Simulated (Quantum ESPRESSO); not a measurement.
# MnS (Rambergite): orders under biaxial strain, part 2 of 2

Wanted: the trend of the moments of MnS (Rambergite) with biaxial strain.

Quantum ESPRESSO 7.5; PBE; plane waves with GBRV 1.5 PBE potentials, no spin-orbit coupling.

So far, absolute magnetization (μB): step 2 (biaxial 0.94, ferro ++) 9.13; step 3 (biaxial 0.94, antiferro +-) 8.78.

The database entry behind the starting cell differs from later determinations by our own check (about 0.3 % short against later determinations), so it need not match the best structure at ambient conditions.

### Step 5. Biaxial 1.06, ferro ++

Contents of pw.py:

```python
from ase import Atoms
from ase.calculators.espresso import Espresso, EspressoProfile

atoms = Atoms(['Mn', 'Mn', 'S', 'S'],
    cell=[[4.21456, 0.0, 0.0],
         [-2.10728, 3.64991603, 0.0],
         [0.0, 0.0, 6.432]],
    scaled_positions=[[0.33333333, 0.66666667, 0.0],
         [0.66666667, 0.33333333, 0.5],
         [0.33333333, 0.66666667, 0.385],
         [0.66666667, 0.33333333, 0.885]],
    pbc=True,
    magmoms=[4.5, 4.5, 0.0, 0.0])
input_data = {
    'control': {'calculation': 'scf', 'prefix': 'pwscf', 'outdir': './tmp', 'disk_io': 'nowf', 'tprnfor': True, 'tstress': True},
    'system': {'ecutwfc': 40.0, 'ecutrho': 280.0, 'nbnd': 34, 'occupations': 'smearing', 'smearing': 'fd', 'degauss': 0.00734986, 'nspin': 2},
    'electrons': {'conv_thr': 8e-09, 'electron_maxstep': 150, 'mixing_beta': 0.3},
}
atoms.calc = Espresso(
    profile=EspressoProfile(command='mpirun -n 2 pw.x -nk 2', pseudo_dir='pseudo'),
    pseudopotentials={'Mn': 'mn_pbe_v1.5.uspp.F.UPF', 'S': 's_pbe_v1.4.uspp.F.UPF'},
    input_data=input_data,
    kpts=(6, 6, 6),
    koffset=(0, 0, 0))
energy = atoms.get_potential_energy(force_consistent=True)
print(f'free energy: {energy:.6f} eV')
print('site moments (muB):', atoms.get_magnetic_moments().round(3))
```

Launch:

```console
$ OMP_NUM_THREADS=1 python3 pw.py > pw.log
```

The program printed:

```text
     [... lines left out ...]
free energy: -6404.890992 eV
site moments (muB): [4.292 4.292 0.112 0.112]
--- espresso.pwo ---
Program PWSCF v.7.5 starts
     [... lines left out ...]
     number of atoms/cell      =            4
     [... lines left out ...]
     number of electrons       =        42.00
     number of Kohn-Sham states=           34
     kinetic-energy cutoff     =      40.0000  Ry
     charge density cutoff     =     280.0000  Ry
     scf convergence threshold =      8.0E-09
     [... lines left out ...]
     12 Sym. Ops. (no inversion) found ( 6 have fractional translation)
     [... lines left out ...]
     number of k points=    28  Fermi-Dirac smearing, width (Ry)=  0.0073
     [... lines left out ...]
     iteration # 12     ecut=    40.00 Ry     beta= 0.30
     [... lines left out ...]
     Magnetic moment per site  (integrated on atomic sphere of radius R)
     atom   1 (R=0.242)  charge= 12.9599  magn=  4.2918
     atom   2 (R=0.242)  charge= 12.9599  magn=  4.2918
     atom   3 (R=0.242)  charge=  4.2963  magn=  0.1123
     atom   4 (R=0.242)  charge=  4.2963  magn=  0.1123
     [... lines left out ...]
     the Fermi energy is     6.1221 ev
!    total energy              =    -470.75084633 Ry
     estimated scf accuracy    <          2.4E-10 Ry
     smearing contrib. (-TS)   =      -0.00048440 Ry
     [... lines left out ...]
     total magnetization       =     9.99 Bohr mag/cell
     absolute magnetization    =     9.99 Bohr mag/cell
     convergence has been achieved in  12 iterations
     [... lines left out ...]
     Total force =     0.007160     Total SCF correction =     0.000038
     [... lines left out ...]
          total   stress  (Ry/bohr**3)                   (kbar)     P=      -47.88
     [... lines left out ...]
```

The job ended after 59 s (2 MPI ranks of Arm Neoverse V2, shared host; peak memory 0.48 GiB; 2 min of CPU time).

Read from the output:

* smearing term TS: 0.006591 eV
* pressure: -4.788 GPa
* magnetization: 9.987 μB
* absolute magnetization: 9.987 μB
* final state: ferromagnetic
* largest moment: 4.292 μB

### Step 6. Trends

The runs not shown differ from these in the moved quantity alone.

States, by row:

| biaxial | ferro ++ | antiferro +- | no spin polarisation |
| --- | --- | --- | --- |
| 0.94 | ferromagnetic | antiferromagnetic | non-magnetic |
| 0.96 | ferromagnetic | antiferromagnetic | non-magnetic |
| 0.98 | ferromagnetic | antiferromagnetic | non-magnetic |
| 1 | ferromagnetic | antiferromagnetic | non-magnetic |
| 1.02 | ferromagnetic | antiferromagnetic | non-magnetic |
| 1.04 | ferromagnetic | antiferromagnetic | non-magnetic |
| 1.06 | ferromagnetic | antiferromagnetic | non-magnetic |

Table of largest site moment by biaxial:

| biaxial (factor) | ferro ++ (μB) | antiferro +- (μB) |
| --- | --- | --- |
| 0.9400 | 3.78 | 3.74 |
| 0.9600 | 3.94 | 3.88 |
| 0.9800 | 4.06 | 3.98 |
| 1.0000 | 4.16 | 4.05 |
| 1.0200 | 4.23 | 4.12 |
| 1.0400 | 4.27 | 4.16 |
| 1.0600 | 4.29 | 4.19 |

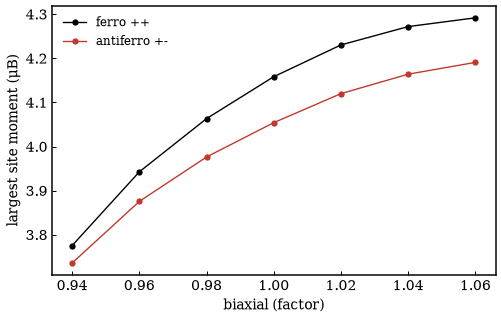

Largest site moment, plotted against biaxial.

Energy less that of the parallel start against biaxial; values in meV a seeded atom:

| biaxial (factor) | antiferro +- | no spin polarisation |
| --- | --- | --- |
| 0.9400 | -187 | 891 |
| 0.9600 | -185 | 1172 |
| 0.9800 | -178 | 1442 |
| 1.0000 | -166 | 1694 |
| 1.0200 | -152 | 1925 |
| 1.0400 | -137 | 2134 |
| 1.0600 | -123 | 2320 |

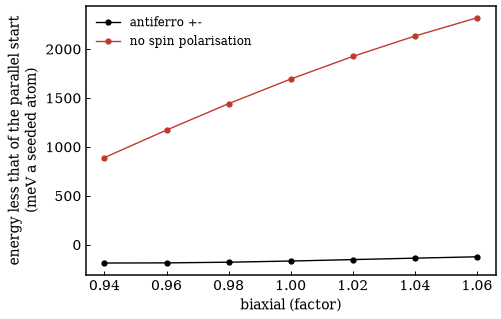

Energy less that of the parallel start against biaxial.

The energy over the lowest by biaxial; values in meV an atom:

| biaxial (factor) | ferro ++ | antiferro +- | no spin polarisation |
| --- | --- | --- | --- |
| 0.9400 | 189 | 95.2 | 634 |
| 0.9600 | 136 | 43.0 | 722 |
| 0.9800 | 101 | 11.4 | 822 |
| 1.0000 | 83.2 | 0 | 930 |
| 1.0200 | 82.2 | 6.27 | 1045 |
| 1.0400 | 96.2 | 27.7 | 1163 |
| 1.0600 | 123 | 61.2 | 1283 |

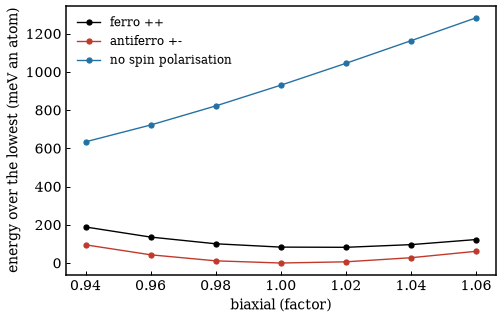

Energy over the lowest, plotted against biaxial.

### Step 7. What came out

| Quantity | Value |
| --- | --- |
| moment, parallel start | 3.78 to 4.29 μB |
| states met from these starts | antiferromagnetic and ferromagnetic |

In words: The moment of the parallel start goes from 3.78 μB at 0.94 to 4.29 μB at 1.06. The net moment of the cell goes from 9.13 to 9.99 μB. The radius of the spheres follows the nearest distance, so part of the change of the site moments is the spheres'. The largest moment of the start antiferro +- lies between 3.74 and 4.19 μB. The start antiferro +- lies under the parallel one at every finished point, by 123 to 187 meV a seeded atom. Energies are free energies at an electronic temperature of 1160 K, which lowers moments and differences where the moments are itinerant. No Hubbard term acts here. In such compounds local and semilocal functionals without one often delocalise the d electrons, and can shrink or lose moments and miss the size, sign and order of the couplings.

[Logs and program files are shortened in this print: banners, set-up blocks, solver, clock and traceback lines can be left out without a mark of their own.]

[Logs are printed without paths, hosts, clocks, repeated set-up lines and the standing remarks that a program may print on its own settings, such as how far it seeks lower states.]

[Hosts, paths, dates, database ids (printed as entryN), source tags and the programs' standing remarks are cut or masked in the printed files.]

[Where a cell is said to come from a database of computed structures, the database is the Materials Project.]
